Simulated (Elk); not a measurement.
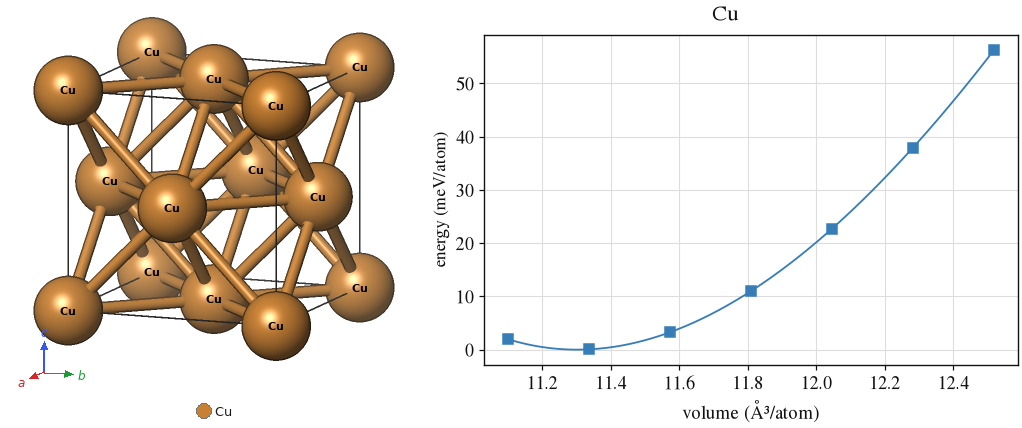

Plotted: energy against volume for Cu, space group Fm-3m (No. 225). The conventional cell is drawn beside the plot.

Cell as given: a = 2.556 Å, b = 2.556 Å, c = 2.556 Å, α = 60.00°, β = 60.00°, γ = 60.00°; 1 atom.

Computed with Elk 11.2.3 (patched build): all-electron LAPW DFT, no spin polarisation; energies at scaled volumes of the given cell, shape and fractions fixed, counted from the fit's minimum, third-order Birch-Murnaghan fit. Level: PBEsol.

- k mesh: 13×13×13
- occupations: Fermi–Dirac
- smearing width: 0.05 eV
- potentials: APW+lo converged
- program settings: rgkmax 10

Question: What equilibrium volume and bulk modulus follow from the curve?

Answer: A third-order Birch–Murnaghan fit gives V0 = 11.30 Å³/atom, B0 = 169 GPa and B′ = 5.0.

The computed values:

| volume (Å³/atom) | energy (meV/atom) |
| --- | --- |
| 11.10 | 1.94 |
| 11.34 | 0.04 |
| 11.57 | 3.31 |
| 11.81 | 11.04 |
| 12.05 | 22.73 |
| 12.28 | 37.95 |
| 12.52 | 56.26 |

Time and hardware: the PBEsol equation of state behind this took 2.1 min (wall time) on 2 threads of Arm Neoverse V1. Launch command: `OMP_NUM_THREADS=2 elk`. The host was shared with other jobs.
